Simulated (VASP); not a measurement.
# YRh: electron bands, by element

YRh (space group Pm3̄m, No. 221), a = 3.407 Å. A PBEsol calculation by VASP (10 × 10 × 10 k-points). The size of the dots shows how much of each state lies on each element, as shares of the weight projected on atoms.

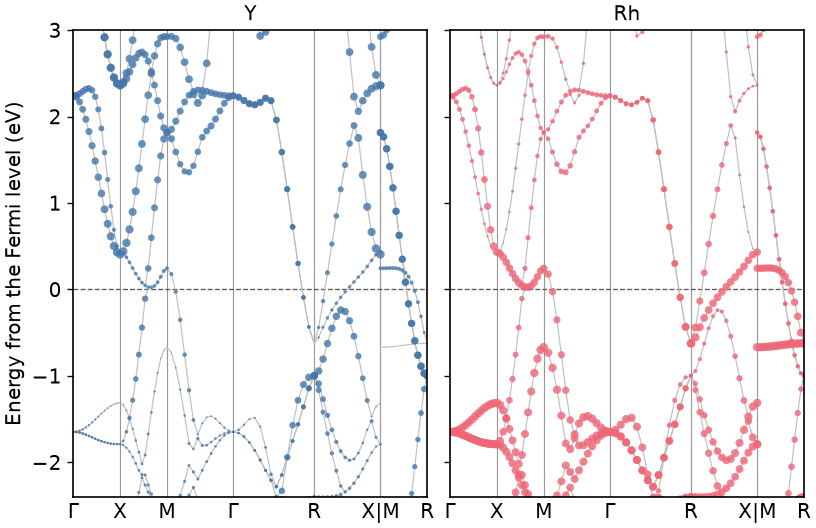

Within 0.3 eV of the Fermi level the states on these lines have 71 % of their weight on Rh and 29 % on Y. The run leaves out spin–orbit coupling, which splits some of these bands by up to a few tenths of an eV.

The run (VASP, SCF and bands, PBEsol, YRh, 2 atoms, k-mesh 10×10×10, cutoff 400 eV) took 34 s on 2 MPI ranks of AMD EPYC 7R43 (Zen 3), shared host.
